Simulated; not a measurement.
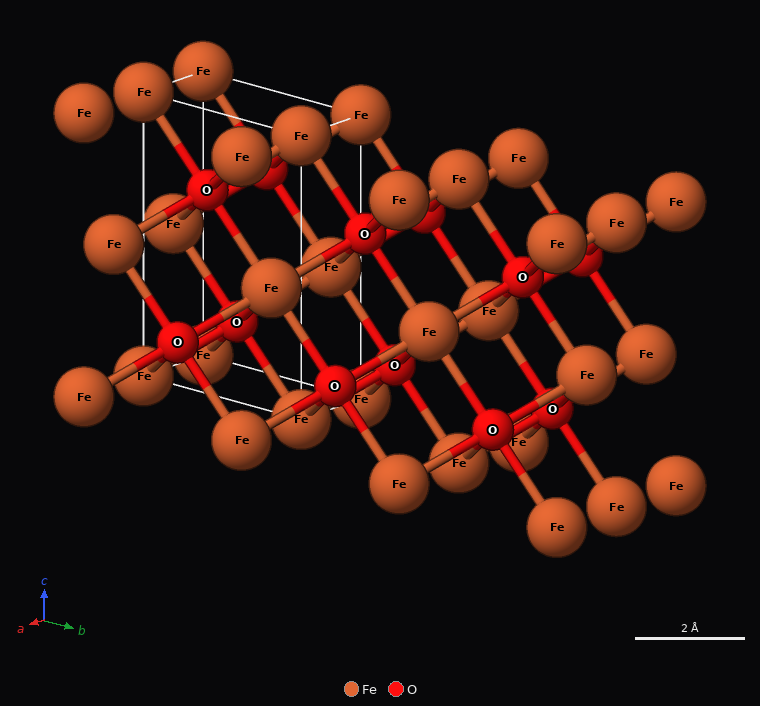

Fig. 1: The input geometry (ball-and-stick view of the reduced cell, repeated 2 × 3 × 1, seen slightly off an axis). An atom can appear more than once, as a periodic image. Near neighbours in the periodic cell (some may lie outside the picture): Fe has 6 O at 2.16 Å; O has 6 Fe at 2.16 Å.

Single-point calculation of FeO

The run: single-point calculation of FeO (4 atoms in the cell). Method and program: DFT LDA+U, scalar-relativistic, plane waves, PAW, Ueff = 3 eV on Fe d, spin-polarised.

The structure derives from an entry of the Crystallography Open Database. It belongs to a series of runs on one base structure; here: antiferromagnetic, doubled cell, propagation vector (0, 0, 1/2). Figures and captions count atoms from 1; the log counts them from 0 in places.

## Input
```yaml
crystal:
  lattice:
    - [1.5176821106, 0.8762341751, 2.5157945753]
    - [-1.5176821106, 0.8762341751, 2.5157945753]
    - [0.0, -3.5049367004, 5.0315891506]
  atoms:
    - { symbol: Fe, position: [0.0, 0.0, 0.0], spin: 4.0 }
    - { symbol: O, position: [0.5, 0.5, 0.25] }
    - { symbol: Fe, position: [0.0, 0.0, 0.5], spin: -4.0 }
    - { symbol: O, position: [0.5, 0.5, 0.75] }
basis:
  ecutwfc: 420
  ecutrho_ratio: 4
kpoints:
  mp_grid: { grid: [12, 12, 6] }
hamiltonian:
  xc: lda
  hubbard: { sites: [{ species: Fe, l: d, u_eff: 3.0 }] }
scf:
  occupations: { method: gaussian, width: 0.05 }
  lower_state_search: "off"
output:
  forces: true
  stress: true
  eigenvalues: true
  populations: true
  hubbard: { sites: [{ species: Fe, l: d }] }
  write_density: true
  write_potential: true
  elf: true
  volumetric_format: npy
magnetization:
  spin_polarized: true
checkpoint:
  read: start.run
  write: ck
  compress: false
  write_wavefunctions: false
  write_every: 100000
```

Hardware: 4 threads of Intel Xeon (Granite Rapids), 32 GiB of memory available, shared host.

Run as:
```bash
dft run input.yaml --threads 4 --pin off --max-ram 9216MiB --backend cpu --events-out ev --progress --plain --runs-dir out
```

## The program's output
```
checkpoint.read: the saved state is not known to keep all of this run's symmetry; the run is made under 2 of its 4 symmetry operations, on 436 k-points of its mesh in the place of 242
Fe: projections on atomic orbitals take those of the free atom [Ne] 3s2 3p6 3d6 4s2, of charge +0.00 (hamiltonian.pseudopotentials.projection_atoms); the dataset's partial waves leave at most 1.1e-6 of an orbital's norm unspanned inside its sphere
O: projections on atomic orbitals take those of the free atom [He] 2s2 2p4, of charge +0.00 (hamiltonian.pseudopotentials.projection_atoms); the dataset's partial waves leave at most 1.9e-8 of an orbital's norm unspanned inside its sphere
Engine: dft, x86_64-unknown-linux-gnu
Pseudopotentials: kind: paw
Pseudopotential: Fe, paw, valence charge 16, recommended cutoff 420 eV (normal), Fe.paw
Pseudopotential: O, paw, valence charge 6, recommended cutoff 420 eV (normal), O.paw
Functional definition: SPW92
  exchange = slater_x
  correlation = pw_c
Crystal: 4 atoms, lattice volume = 40.147 Å³
Basis set: ecut = 420 eV, 797 PW (Γ)
Bands: 32, of which v1, the nominal top of the filled ones, is band 22 counted from 1 (21 counted from 0)
Symmetry: 2 space group operations
k-points: 436 of 864
Non-local potential: Fe, projectors of the file, l = 0: 3, l = 1: 2, l = 2: 3, l = 3: 1
Non-local potential: O, projectors of the file, l = 0: 2, l = 1: 2, l = 2: 1
PAW form: soft (Blöchl's): semilocal exchange-correlation on the pseudo side does not see the compensation charge
PAW frozen core: Fe, regenerated for the run's functional, and the local potential with it (the file was generated under x = pbe(κ = 0.804, μ = 0.2195149727645171), c = pbe(β = 0.06672455060314922))
PAW frozen core: O, regenerated for the run's functional, and the local potential with it (the file was generated under x = pbe(κ = 0.804, μ = 0.2195149727645171), c = pbe(β = 0.06672455060314922))
PAW one-centre angular grid: Fe, 590 points (default); XC on 64 Gauss nodes
PAW one-centre angular grid: O, 110 points (default); XC on 64 Gauss nodes
Initial density: read from a saved state, or passed on in memory by an earlier SCF of this step, an earlier step, the calling program or the single point that the run made first
Stability of the state it starts from, as read at its close in the collinear treatment: could not be told (lowest Ritz value 0.041 of the free energy's curvature over one without interaction, by its minimisation under the symmetry group of the SCF that read it); nothing settles its magnetic order
Starting moments: Σ|m| = 8 μB on 2 of 4 sites; this step starts from the density that it was given
Initial wavefunctions: pseudopotential atomic-orbital guess
Functional: x = slater, c = lda
iter 1 solved again at ethr=6.97e-9 eV; its pass at ethr=3.10e-3 eV (dr2=3.06e-6 eV) is discarded
SCF iter   1: F=—  HF=-9946.062996 eV  |F-HF|=—  |Δ(HF+E_count)|=         —  Δρ=3.47e-5 (↑3.47e-5 ↓3.47e-5)  dr2=1.48e-6  dr2_m=6.55e-8  M=0.000 μB ∫|m|=7.318 μB  β_m=0.30  ethr=6.97e-9  ⟨swp⟩=3.2  Hψ=180945  notcnv=0
preconditioner: auto → none  [insulator: Δε(μ)=1.348 eV  Ē_g=12.759 eV  σ=0.050 eV  W_gap=1.00  n_scr=16 (ndim 8)  ℏωp=31.0 eV  f_vac=0.000  D(μ)=0.00/eV (n_scr^D=0)  ε∞_Penn≈6.9]
SCF iter   2: F=—  HF=-9946.062995 eV  |F-HF|=—  |Δ(HF+E_count)|=   3.09e-7  Δρ=1.54e-5 (↑1.54e-5 ↓1.54e-5)  dr2=1.49e-7  dr2_m=1.60e-8  M=0.000 μB ∫|m|=7.319 μB  β_m=0.29  ethr=3.36e-9  ⟨swp⟩=2.0  Hψ=36866  notcnv=0
SCF iter   3: F=-9946.062995 eV  HF=-9946.062995 eV  |F-HF|=1.08e-8  |Δ(HF+E_count)|=   1.40e-8  Δρ=8.75e-6 (↑8.75e-6 ↓8.75e-6)  dr2=2.49e-8  dr2_m=9.33e-9  M=0.000 μB ∫|m|=7.318 μB  ethr=2.27e-10  ⟨swp⟩=8.0  Hψ=150182  notcnv=0
SCF 1 converged in 3 iterations: F = -9946.062995 eV  dr2 = 2.49e-8
  greatest PAW one-centre occupation: 1.006 electrons in one spin orbital (limit 2), on the Fe atom at site 2 (counted from 0), in its partial waves of l = 1
SCF converged after 3 iterations
Magnetization: 0.0000 μB (22.0000 up, 22.0000 down)
Absolute magnetization: 7.3187 μB (∫|ρ↑−ρ↓|, with the PAW one-centre terms)
Spin contamination: 3.8795 ħ² per cell (⟨S²⟩ above its minimum at these occupations)
Per-site moments (μB) at R_I (Å): [(3.359678098741091, 0.8898391739562989), (-2.1011645375112165e-10, 0.8898391739562989), (-3.3596780975929, 0.8898391739562987), (-2.1011621269133706e-10, 0.8898391739562987)]
Free energy (F): -9946.062995 eV
Harris-Foulkes:  -9946.062995 eV  (|F-HF|=1.08e-8)
Internal energy: -9946.062995 eV  (E = F + TS)
E sigma→0 (E₀):  -9946.062995 eV
Fermi energy:    13.923198 eV
--- Per-component energies (eV) ---
  E_band       = -555.276412
  E_kinetic    = 1028.760200
  E_local      = -5214.544258  (includes V_loc(G=0)·N_el)
  E_nonlocal   = 571.437724
  E_hartree    = 2119.406576
  E_xc         = -371.144471
  E_vxc        = -479.073010  (∫ρ·V_xc dr)
  E_hubbard    = 1.287627  (on-site DFT+U / exact-exchange correction)
  E_vhub       = -16.448479  (the Hubbard potential's part of the band-sum identity)
  E_paw        = -2915.363838  (= ΣΔE_a)
  E_vpaw       = -684.231222  (= ΣTr[D̂ρ^β])
  E_aug_tail   = 0.006689  (compensation charges beyond the density's cutoff)
  E_ewald      = -5166.906159
  E_core_change = 0.996914  (= ΣΔE_core)
  E_smearing   = -0.000000  (= −TS)
  E_closure    = 0.000000  (closes the sum)
  Σ components = -9946.062995   (vs F -9946.062995, Δ=0.00e0)
--- Forces (eV/Å), atoms counted from 1 ---
  atom   1  Fe     0.00000000     0.00000000     0.00000000
  atom   2  O     -0.00000057     0.00000081    -0.00000035
  atom   3  Fe     0.00000000     0.00000000     0.00000000
  atom   4  O      0.00000057    -0.00000081     0.00000035
  max |Σ_I F_I| component: 0.00e0 eV/Å
--- Stress (GPa, compression-positive) ---
       -6.272590       0.001888      -0.000788
        0.001831     -11.003155       0.840540
       -0.000775       0.840365      -8.329845
  P = ⅓ Tr σ = -8.5352 GPa (-85.352 kbar)
--- Band table (eV; the first three rows and the last of 872) ---
  k-point 0 ↑: bands = ["-74.7658", "-70.8235", "-41.7647", "-41.5871", "-40.1903", "-37.6342", "-37.5592", "-36.8874", "-5.9919", "-4.6990", "5.4778", "7.2384", "7.3334", "9.1319", "9.2050", "10.5026", "10.6179", "10.6922", "10.7245", "11.4300", "11.4777", "13.1660", "14.5957", "15.2857", "15.3564", "16.7008", "16.7420", "18.4882", "23.0431", "26.6741", "26.8992", "29.3117"]
  k-point 1 ↑: bands = ["-74.7656", "-70.8234", "-41.7647", "-41.5871", "-40.1903", "-37.6342", "-37.5591", "-36.8875", "-5.9171", "-4.8008", "5.7198", "7.2782", "7.3722", "9.1417", "9.2154", "9.8175", "10.2933", "10.3884", "10.8511", "11.7679", "11.8154", "13.0818", "15.0877", "15.2845", "15.3439", "16.6301", "16.6744", "18.4622", "23.1983", "26.9669", "27.1936", "28.4513"]
  k-point 2 ↑: bands = ["-74.7654", "-70.8232", "-41.7647", "-41.5871", "-40.1902", "-37.6342", "-37.5592", "-36.8878", "-5.7061", "-5.0647", "6.3971", "7.3656", "7.4569", "8.6728", "9.1723", "9.2451", "9.8561", "9.9548", "10.9090", "12.2027", "12.2412", "12.9085", "15.2358", "15.3181", "16.1834", "16.4841", "16.5351", "18.1408", "23.8479", "26.7968", "27.7797", "28.0131"]
  k-point 435 ↓: bands = ["-74.7614", "-70.8181", "-41.8033", "-41.5964", "-40.1835", "-37.6834", "-37.5708", "-36.8802", "-4.8479", "-4.7161", "6.2142", "6.9731", "7.0987", "7.7671", "8.3585", "9.3119", "9.3508", "9.7226", "10.7038", "11.9148", "12.2511", "12.8468", "15.3224", "15.7578", "16.5115", "16.8313", "20.4655", "20.7567", "22.6093", "23.0308", "24.5328", "24.7975"]
Occupation matrices written to [file]
--- Löwdin populations: 4 sites ---
  site symbol       q [e]    m [muB]
     0     Fe     14.8717     3.5605
     1      O      7.0036     0.0000
     2     Fe     14.8717    -3.5605
     3      O      7.0036     0.0000
  spilling = 0.005667 (of n_electrons = 44.000000)
--- Occupation matrices: 2 shells (run DFT+U table (all-electron-ortho-atomic); ε = 1.08e-2) ---
  Fe0 d_3D: site group D3d (-3m); on the run's cell C2h (2/m)
  Fe0 d_3D up     Tr n = 4.9666  λ = 0.990 0.990 0.992 0.997 0.998  [5× z2 0.20 (T2g 0.60) Eg(0.80)/Ag(0.60)]
  Fe0 d_3D dn     Tr n = 1.3747  λ = 0.058 0.060 0.146 0.148 0.964  [2× z2 0.46 (T2g 0.99) Eg(0.54)/Ag(0.50) | 2× xz 0.38 (Eg 0.99) Eg(1.00)/Ag(0.50) | x2-y2 0.63 (T2g 1.00) Eg(0.92)/Ag(1.00)]
  Fe2 d_3D: site group D3d (-3m); on the run's cell C2h (2/m)
  Fe2 d_3D up     Tr n = 1.3747  λ = 0.058 0.060 0.146 0.148 0.964  [2× z2 0.46 (T2g 0.99) Eg(0.54)/Ag(0.50) | 2× xz 0.38 (Eg 0.99) Eg(1.00)/Ag(0.50) | x2-y2 0.63 (T2g 1.00) Eg(0.92)/Ag(1.00)]
  Fe2 d_3D dn     Tr n = 4.9666  λ = 0.990 0.990 0.992 0.997 0.998  [5× z2 0.20 (T2g 0.60) Eg(0.80)/Ag(0.60)]
  Tr n, λ and their labels are of the run-group-symmetrised matrices; stabiliser: 8 of 16 elements of G0×{1,Θ} (closed), max defect 4.4e-4 at τ = 2.3e-3
```

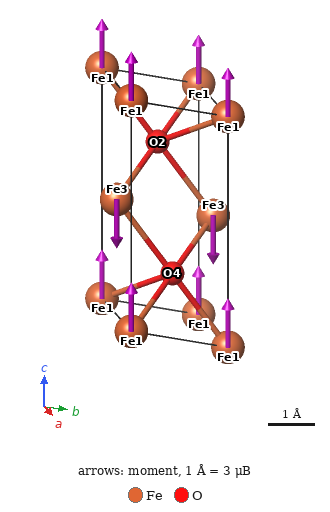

Fig. 2: Magnetic moments of the sites as pink arrows (ball-and-stick view of the reduced cell, seen slightly off an axis; atoms are numbered from 1 in the order of the input); small moments hardly show. The run is collinear, so the axis drawn is arbitrary. Site moments: Fe1 (3.36 μB); Fe3 (−3.36 μB). They are counted near the atoms and needn't add up to the moment of the cell.

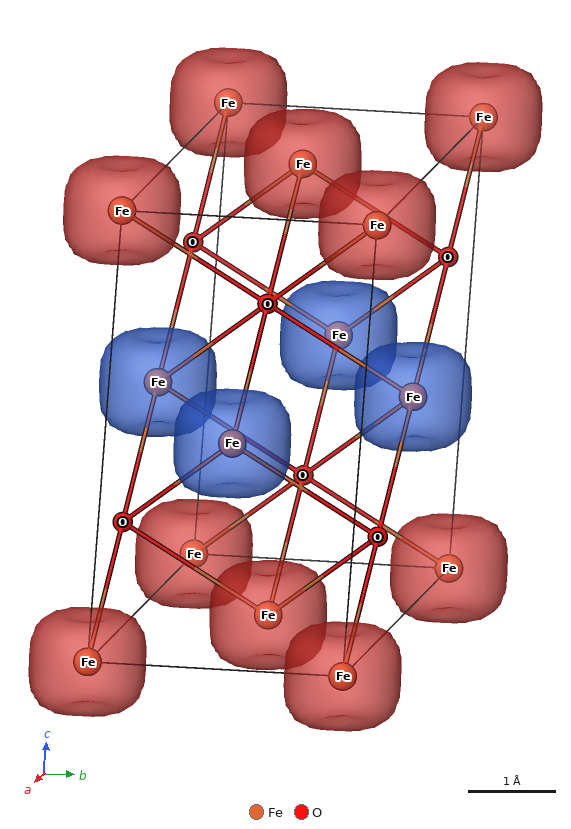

Fig. 3: Isosurfaces of the spin density (up minus down) at +0.6 (red) and −0.6 e/Å³ (blue), seen slightly off an axis. Sticks mark near contacts. The outline is the cell set on symmetry axes of the magnetic structure. The cell of the calculation (4 atoms) carries 0.0 μB net. In a PAW calculation such maps are meaningful between the atoms, not at the nuclei.

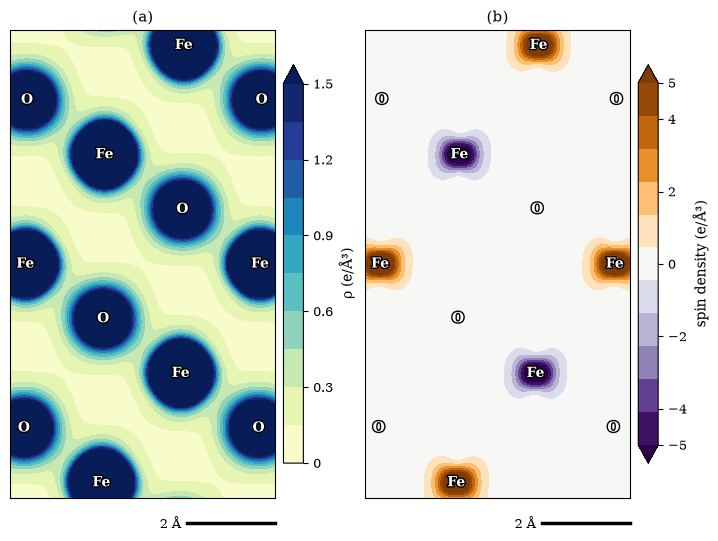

Fig. 4: (a) valence pseudo-density; (b) spin density (up minus down) on the (010) plane of the conventional cell of the magnetic structure. The section cuts through Fe and O sites. Fe–O (2.16 Å): ρ is about 0.41 e/Å³ halfway. Away from the nuclei the density in this plane falls to 0.08 e/Å³ at its lowest. The cell of the calculation (4 atoms) carries 0.0 μB net.

## Summary

| quantity | value |
| --- | --- |
| outcome | converged |
| space group (tolerance 0.01 Å) | R-3m (166) |
| electrons treated | 44 |
| free energy | −9946.0630 eV |
| Fermi energy | 13.923 eV |
| gap on the k-point mesh | 1.35 eV |
| net moment of the cell | 0.00 μB |
| integrated absolute moment | 7.32 μB |
| pressure | −8.54 GPa |
| largest force (length of the vector) | under 0.001 eV/Å |
| wall time | 9.5 s (CPU time 34 s) |
| peak memory | 1.3 GiB |

The program warns: the state was not tested for a lower one. The cell is under a tension of 8.5 GPa at this level, so it is not at its equilibrium volume.
